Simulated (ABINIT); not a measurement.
## Completion of the band sum in GW: SiC (Moissanite)

Aim: few bands, with and without a completion of the sum over empty states, for SiC (Moissanite).

Program: ABINIT 10.8.3. Level of theory: PBE and many-body steps on it, plane waves. Results are calculated unless marked as measured.

## 1. The starting structure

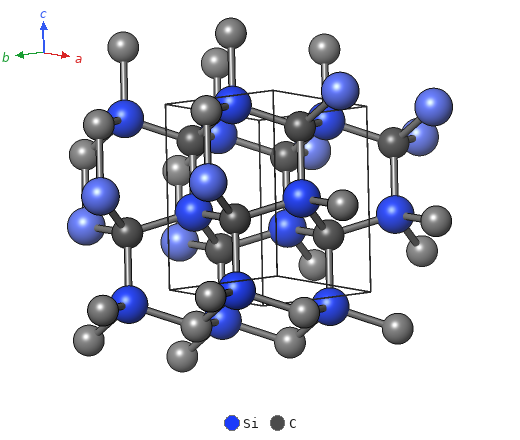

The starting structure, seen from a free direction (silicon blue, carbon dark grey). 2×2×1 cells are drawn. Some periodic images of atoms are drawn too.

The cell and positions come from the Crystallography Open Database and are kept as given unless a step says otherwise.

## 2. Empty states on the mesh, 6×6×4 mesh, 188 bands

This step: ABINIT 10.8.3; DFT, PBE, plane waves, norm-conserving pseudopotentials.

The sums over transitions need many empty states on a uniform mesh; this step solves for them.

Input file run.abi:

```
acell 3*1.0 Angstrom
rprim 
  3.075999999976 0.000000000005 0.000000000000
  -1.537999999993 2.663894142018 0.000000000000
  0.000000000000 0.000000000000 5.048000000000
ntypat 2
znucl 14 6
natom 4
typat 1 1 2 2
xred 
  0.333333333333 0.666666666667 0.000000000000
  0.666666666667 0.333333333333 0.500000000000
  0.333333333333 0.666666666667 0.385000000000
  0.666666666667 0.333333333333 0.885000000000
pp_dirpath "pseudos"
pseudos "Si.upf, C.upf"
ecut 37
ngkpt 6 6 4
nshiftk 1
shiftk 0 0 0
kptopt 1
chksymbreak 0
irdden 1
istwfk *1
nband 188
prtvol 0
optdriver 6
gwr_task "HDIAGO"
paral_kgb 0
occopt 1
indata_prefix "in"
outdata_prefix "out"
tmpdata_prefix "tmp"
```

On the command line:

```sh
$ OMP_NUM_THREADS=1 mpirun -n 4 abinit run.abi > log
```

What it wrote:

```text
.Version 10.8.3 of ABINIT. v10.8.2 released Aug 2026.

 Symmetries : space group P6_3 m c (#186); Bravais hP (primitive hexag.)
[... echo of the input left out ...]
== DATASET  1 ==================================================================
-   mpi_nproc: 4, omp_nthreads: 1 (-1 if OMP is not activated)

--- !DatasetInfo
iteration_state: {dtset: 1, }
dimensions: {natom: 4, nkpt: 21, mband: 188, nsppol: 1, nspinor: 1, nspden: 1, mpw: 3018, }
cutoff_energies: {ecut:  37.0, pawecutdg:  -1.0, }
[...]
Indirect band gap semiconductor
 Fundamental gap:     2.329 (eV)
   VBM:     7.139 (eV) at k: [ 0.0000E+00,  0.0000E+00,  0.0000E+00]
   CBM:     9.468 (eV) at k: [ 3.3333E-01,  3.3333E-01,  0.0000E+00]
 Direct gap:         4.083 (eV) at k: [ 5.0000E-01,  0.0000E+00,  0.0000E+00]

== END DATASET(S) ==============================================================
================================================================================

 -outvars: echo values of variables after computation  --------
           etotal      0.0000000000E+00
            nband         188
             nkpt          21
          spgroup         186
 [... the other variables as echoed above ...]

 Calculation completed.
```

Elapsed: 1.9 min, on 4 MPI ranks of Arm Neoverse V2, shared host; peak memory 2.2 GiB.

This step gave:

| Property | Result |
| --- | --- |
| gap | 2.329 eV |
| k of the valence top | 0, 0, 0 |
| k of the conduction bottom | 0.3333, 0.3333, 0 |
| least direct gap | 4.083 eV |
| k points computed | 21 |
| lowest point of the top converged band, above the valence top | 131.0627 eV |

On this mesh the gap is 2.329 eV.

The density comes from a self-consistent run that is not shown.

## 3. Screening, 6×6×4 mesh, 180 bands, screening to 228.6 eV

The RPA dielectric matrix is built and inverted for each q.

This step: RPA screening on PBE, plane waves, norm-conserving pseudopotentials.

run.abi: that of step 2 with these lines changed.

```diff
@@ -22,10 +22,11 @@
 chksymbreak 0
-irdden 1
 istwfk *1
-nband 188
-prtvol 0
-optdriver 6
-gwr_task "HDIAGO"
-paral_kgb 0
 occopt 1
+irdwfk 1
+optdriver 3
+nband 180
+ecuteps 8.4
+inclvkb 2
+awtr 1
+symchi 1
 indata_prefix "in"
```

What it wrote:

```text
.Version 10.8.3 of ABINIT. v10.8.2 released Aug 2026.

 Symmetries : space group P6_3 m c (#186); Bravais hP (primitive hexag.)
[... echo of the input left out ...]
== DATASET  1 ==================================================================
-   mpi_nproc: 4, omp_nthreads: 1 (-1 if OMP is not activated)

--- !DatasetInfo
iteration_state: {dtset: 1, }
dimensions: {natom: 4, nkpt: 21, mband: 180, nsppol: 1, nspinor: 1, nspden: 1, mpw: 3018, }
cutoff_energies: {ecut:  37.0, pawecutdg:  -1.0, }
electrons: {nelect:   1.60000000E+01, charge:   0.00000000E+00, occopt:   1.00000000E+00, tsmear:   1.00000000E-02, }

 SCREENING: Calculation of the susceptibility and dielectric matrices

 Based on a program developped by R.W. Godby, V. Olevano, G. Onida, and L. Reining.
 Incorporated in ABINIT by V. Olevano, G.-M. Rignanese, and M. Torrent.
.Using double precision arithmetic ; gwpc =  8

[... cell and pseudopotentials left out ...]
--------------------------------------------------------------------------------

 ==== K-mesh for the wavefunctions ====
 Number of points in the irreducible wedge :    21
[... list of points left out ...]
 Together with 12 symmetry operations and time-reversal symmetry
 yields   144 points in the full Brillouin Zone.

 ==== Q-mesh for the screening function ====
 Number of points in the irreducible wedge :    21
[... list of points left out ...]
 Together with 12 symmetry operations and time-reversal symmetry
 yields   144 points in the full Brillouin Zone.

 setmesh: FFT mesh size selected  =    24x   24x   40
          total number of points  =        23040

 vcoul_init : cutoff-mode = AUXILIARY_FUNCTION
 q-points for optical limit:   1
     1)      0.000010    0.000020    0.000030

- screening: taking advantage of time-reversal symmetry
- Maximum band index for partially occupied states nbvw = 8
- Remaining bands to be divided among processors   nbcw = 172
- Number of bands treated by each node ~43

 Number of electrons calculated from density =   16.0000; Expected =   16.0000
 average of density, n =  0.057319
 r_s =    1.6089
 omega_plasma =   23.0944 [eV]

 calculating chi0 at frequencies [eV] :
  1    0.000000E+00    0.000000E+00
  2    0.000000E+00    2.309436E+01

--------------------------------------------------------------------------------
  q-point number  1        q = ( 0.000000, 0.000000, 0.000000) [r.l.u.]
--------------------------------------------------------------------------------
[... chi0 elements left out ...]
 For q-point:  0.000010 0.000020 0.000030
  dielectric constant =   6.8425
  dielectric constant without local fields =   7.4944

  Average fulfillment of the sum rule on Im[epsilon] for q-point    1 :     91.89  [%]
[... wings left out ...]
  q-point number  2        q = ( 0.166667, 0.000000, 0.000000) [r.l.u.]
--------------------------------------------------------------------------------
[... chi0 elements left out ...]
  Average fulfillment of the sum rule on Im[epsilon] for q-point    2 :     95.03  [%]

 [... 19 further q-points ...]
```

Run time: 4.6 min. Hardware: 4 MPI ranks; peak memory 2.1 GiB; 18 min of CPU time.

Numbers from this step:

| Item | Value |
| --- | --- |
| ε∞ with local fields, on this mesh, along the program's q direction | 6.843 |
| the same without local fields | 7.494 |
| plasma frequency | 23.09 eV |
| plane waves in the screening matrix | 313 |

Local fields lower ε∞ by 9 %.

## 4. 180 bands

The self-energy is evaluated for the states that the input lists, and the levels follow from it, in one-shot runs by the linearised quasiparticle equation.

This step: G0W0 on PBE, plane waves, norm-conserving pseudopotentials.

run.abi: that of step 3 with these lines changed.

```diff
@@ -25,8 +25,19 @@
 irdwfk 1
-optdriver 3
+optdriver 4
 nband 180
+gwcalctyp 0
+ecutsigx 37
+symsigma 1
+nkptgw 3
+kptgw 
+  0.0000000000 0.0000000000 0.0000000000
+  0.3333333333 0.3333333333 0.0000000000
+  0.5000000000 0.0000000000 0.0000000000
+bdgw 
+  6 10
+  7 10
+  7 10
 ecuteps 8.4
-inclvkb 2
-awtr 1
-symchi 1
+irdscr 1
+ppmodel 1
 indata_prefix "in"
```

What it wrote:

```text
.Version 10.8.3 of ABINIT. v10.8.2 released Aug 2026.

 Symmetries : space group P6_3 m c (#186); Bravais hP (primitive hexag.)
[... echo of the input left out ...]
== DATASET  1 ==================================================================
-   mpi_nproc: 4, omp_nthreads: 1 (-1 if OMP is not activated)

--- !DatasetInfo
iteration_state: {dtset: 1, }
dimensions: {natom: 4, nkpt: 21, mband: 180, nsppol: 1, nspinor: 1, nspden: 1, mpw: 3018, }
cutoff_energies: {ecut:  37.0, pawecutdg:  -1.0, }
electrons: {nelect:   1.60000000E+01, charge:   0.00000000E+00, occopt:   1.00000000E+00, tsmear:   1.00000000E-02, }

 SIGMA: Calculation of the GW corrections

 Based on a program developped by R.W. Godby, V. Olevano, G. Onida, and L. Reining.
 Incorporated in ABINIT by V. Olevano, G.-M. Rignanese, and M. Torrent.
.Using double precision arithmetic ; gwpc =  8

[... cell and pseudopotentials left out ...]
--------------------------------------------------------------------------------

 ==== K-mesh for the wavefunctions ====
 Number of points in the irreducible wedge :    21
[... list of points left out ...]
 Together with 12 symmetry operations and time-reversal symmetry
 yields   144 points in the full Brillouin Zone.

 ==== Q-mesh for screening function ====
 Number of points in the irreducible wedge :    21
[... list of points left out ...]
 Together with 12 symmetry operations and time-reversal symmetry
 yields   144 points in the full Brillouin Zone.

 vcoul_init : cutoff-mode = AUXILIARY_FUNCTION
 q-points for optical limit:   1
     1)      0.000010    0.000020    0.000030
 setmesh: FFT mesh size selected  =    27x   27x   54
          total number of points  =        39366

 Number of electrons calculated from density =   16.0000; Expected =   16.0000
 average of density, n =  0.057319
 r_s =    1.6089
 omega_plasma =   23.0944 [eV]

 === KS Band Gaps ===
  >>>> For spin  1
   Minimum direct gap =   4.0829 [eV], located at k-point      :   0.5000  0.0000  0.0000
   Fundamental gap    =   2.3294 [eV], Top of valence bands at :   0.0000  0.0000  0.0000
                                       Bottom of conduction at :   0.3333  0.3333  0.0000
 SIGMA fundamental parameters:
 PLASMON POLE MODEL  1
 number of plane-waves for SigmaX                 2997
 number of plane-waves for SigmaC and W            313
 number of plane-waves for wavefunctions          2997
 number of bands                                   180
 number of independent spin polarizations            1
 number of spinorial components                      1
 number of k-points in IBZ                          21
 number of q-points in IBZ                          21
 number of symmetry operations                      12
 number of k-points in BZ                          144
 number of q-points in BZ                          144
 number of frequencies for dSigma/dE                 9
 frequency step for dSigma/dE [eV]                0.25
 number of omega for Sigma on real axis              0
 max omega for Sigma on real axis  [eV]           0.00
 zcut for avoiding poles [eV]                     0.10

 EPSILON^-1 parameters (SCR file):
 dimension of the eps^-1 matrix on file            313
 dimension of the eps^-1 matrix used               313
 number of plane-waves for wavefunctions          2997
 number of bands                                   180
 number of q-points in IBZ                          21
 number of frequencies                               2
 number of real frequencies                          1
 number of imag frequencies                          1

 matrix elements of self-energy operator (all in [eV])

 Perturbative Calculation

--- !SelfEnergy_ee
iteration_state: {dtset: 1, }
kpoint     : [   0.000,    0.000,    0.000, ]
spin       : 1
KS_gap     :    4.620
QP_gap     :    5.487
Delta_QP_KS:    0.868
data: !SigmaeeData |
     Band     E0 <VxcDFT>   SigX SigC(E0)      Z dSigC/dE  Sig(E)    E-E0       E
        6   6.864 -15.055 -17.694   1.958   0.792  -0.263 -15.594  -0.539   6.325
        7   6.864 -15.055 -17.694   1.958   0.792  -0.263 -15.594  -0.539   6.325
        8   7.139 -14.882 -17.276   1.750   0.793  -0.261 -15.393  -0.511   6.628
        9  11.758 -12.188  -7.007  -4.738   0.806  -0.241 -11.831   0.357  12.115
       10  13.157 -12.746  -7.214  -5.130   0.793  -0.260 -12.427   0.319  13.477

--- !SelfEnergy_ee
iteration_state: {dtset: 1, }
kpoint     : [   0.333,    0.333,    0.000, ]
spin       : 1
KS_gap     :    6.371
QP_gap     :    7.417
Delta_QP_KS:    1.046
data: !SigmaeeData |
     Band     E0 <VxcDFT>   SigX SigC(E0)      Z dSigC/dE  Sig(E)    E-E0       E
        7   3.097 -12.979 -16.874   2.783   0.781  -0.280 -13.848  -0.869   2.228
[...]
--- !SelfEnergy_ee
iteration_state: {dtset: 1, }
kpoint     : [   0.500,    0.000,    0.000, ]
spin       : 1
KS_gap     :    4.083
QP_gap     :    5.014
Delta_QP_KS:    0.931
data: !SigmaeeData |
     Band     E0 <VxcDFT>   SigX SigC(E0)      Z dSigC/dE  Sig(E)    E-E0       E
[...]
8   5.651 -14.535 -17.688   2.273   0.789  -0.268 -15.229  -0.695   4.956
        9   9.734 -10.592  -6.058  -4.247   0.821  -0.218 -10.356   0.236   9.970
       10  11.338 -11.767  -6.941  -4.365   0.809  -0.236 -11.394   0.374  11.711

== END DATASET(S) ==============================================================
================================================================================

 -outvars: echo values of variables after computation  --------
           etotal      0.0000000000E+00
            nband         180
             nkpt          21
          spgroup         186
 [... the other variables as echoed above ...]

 Calculation completed.
```

Elapsed: 70 s, on 4 MPI ranks; peak memory 2.3 GiB; 4.7 min of CPU time.

Numbers from this step:

```yaml
g0w0_gap_on_the_points_computed: 3.018 eV
starting_gap_on_the_mesh: 2.329 eV
k_of_the_valence_top: 0, 0, 0
k_of_the_conduction_bottom: 0.3333, 0.3333, 0
z_at_the_valence_top: 0.793
z_at_the_conduction_bottom: 0.825
least_direct_g0w0_gap_on_the_computed_points: 5.014 eV
```

The gap on the mesh goes from 2.33 eV to 3.02 eV, a correction of +0.69 eV.

## 5. Screening, 6×6×4 mesh, 23 bands, screening to 228.6 eV

This step: RPA screening on PBE, plane waves, norm-conserving pseudopotentials.

run.abi: that of step 4 with these lines changed.

```diff
@@ -25,19 +25,8 @@
 irdwfk 1
-optdriver 4
-nband 180
-gwcalctyp 0
-ecutsigx 37
-symsigma 1
-nkptgw 3
-kptgw 
-  0.0000000000 0.0000000000 0.0000000000
-  0.3333333333 0.3333333333 0.0000000000
-  0.5000000000 0.0000000000 0.0000000000
-bdgw 
-  6 10
-  7 10
-  7 10
+optdriver 3
+nband 23
 ecuteps 8.4
-irdscr 1
-ppmodel 1
+inclvkb 2
+awtr 1
+symchi 1
 indata_prefix "in"
```

What it wrote:

```text
.Version 10.8.3 of ABINIT. v10.8.2 released Aug 2026.

 Symmetries : space group P6_3 m c (#186); Bravais hP (primitive hexag.)
[... echo of the input left out ...]
== DATASET  1 ==================================================================
-   mpi_nproc: 4, omp_nthreads: 1 (-1 if OMP is not activated)

--- !DatasetInfo
iteration_state: {dtset: 1, }
dimensions: {natom: 4, nkpt: 21, mband: 23, nsppol: 1, nspinor: 1, nspden: 1, mpw: 3018, }
cutoff_energies: {ecut:  37.0, pawecutdg:  -1.0, }
electrons: {nelect:   1.60000000E+01, charge:   0.00000000E+00, occopt:   1.00000000E+00, tsmear:   1.00000000E-02, }

 SCREENING: Calculation of the susceptibility and dielectric matrices

 Based on a program developped by R.W. Godby, V. Olevano, G. Onida, and L. Reining.
 Incorporated in ABINIT by V. Olevano, G.-M. Rignanese, and M. Torrent.
.Using double precision arithmetic ; gwpc =  8

[... cell and pseudopotentials left out ...]
--------------------------------------------------------------------------------

 ==== K-mesh for the wavefunctions ====
 Number of points in the irreducible wedge :    21
[... list of points left out ...]
 Together with 12 symmetry operations and time-reversal symmetry
 yields   144 points in the full Brillouin Zone.

 ==== Q-mesh for the screening function ====
 Number of points in the irreducible wedge :    21
[... list of points left out ...]
 Together with 12 symmetry operations and time-reversal symmetry
 yields   144 points in the full Brillouin Zone.

 setmesh: FFT mesh size selected  =    24x   24x   40
          total number of points  =        23040

 vcoul_init : cutoff-mode = AUXILIARY_FUNCTION
 q-points for optical limit:   1
     1)      0.000010    0.000020    0.000030

- screening: taking advantage of time-reversal symmetry
- Maximum band index for partially occupied states nbvw = 8
- Remaining bands to be divided among processors   nbcw = 15
- Number of bands treated by each node ~3

 Number of electrons calculated from density =   16.0000; Expected =   16.0000
 average of density, n =  0.057319
 r_s =    1.6089
 omega_plasma =   23.0944 [eV]

 calculating chi0 at frequencies [eV] :
  1    0.000000E+00    0.000000E+00
  2    0.000000E+00    2.309436E+01

--------------------------------------------------------------------------------
  q-point number  1        q = ( 0.000000, 0.000000, 0.000000) [r.l.u.]
--------------------------------------------------------------------------------
[... chi0 elements left out ...]
 For q-point:  0.000010 0.000020 0.000030
  dielectric constant =   6.8039
  dielectric constant without local fields =   7.4439

  Average fulfillment of the sum rule on Im[epsilon] for q-point    1 :     37.32  [%]
[... wings left out ...]
  q-point number  2        q = ( 0.166667, 0.000000, 0.000000) [r.l.u.]
--------------------------------------------------------------------------------
[... chi0 elements left out ...]
  Average fulfillment of the sum rule on Im[epsilon] for q-point    2 :     67.87  [%]

 [... 19 further q-points ...]
```

Wall time 28 s (4 MPI ranks); peak memory 0.76 GiB.

This step gave:

| Quantity | Value |
| --- | --- |
| ε∞ with local fields, on this mesh, along the program's q direction | 6.804 |
| the same without local fields | 7.444 |
| plasma frequency | 23.09 eV |
| plane waves in the screening matrix | 313 |

[end of part 1 of 2]

[Paths, hosts, dates, memory and timing lines, banners, echoed tables and standing remarks are left out of the program output.]

[Logs are printed without paths, hosts, clocks, repeated set-up lines and the standing remarks that a program may print on its own settings, such as how far it seeks lower states.]

[Runs of the session that timed out or met a known fault of the program may be left out.]

[Hosts, paths, dates, database ids (printed as entryN), source tags and the programs' standing remarks are cut or masked in the printed files.]

[G0W0 gaps are taken among the corrected bands and points alone; a level outside them can change the order at an edge.]

[Where the unnamed code stands beside ABINIT at settings called matched, ABINIT's density can come from a denser mesh and the files from another edition; pairs whose starting gaps differed by over 0.03 eV were left out, so agreement reads better than it is.]
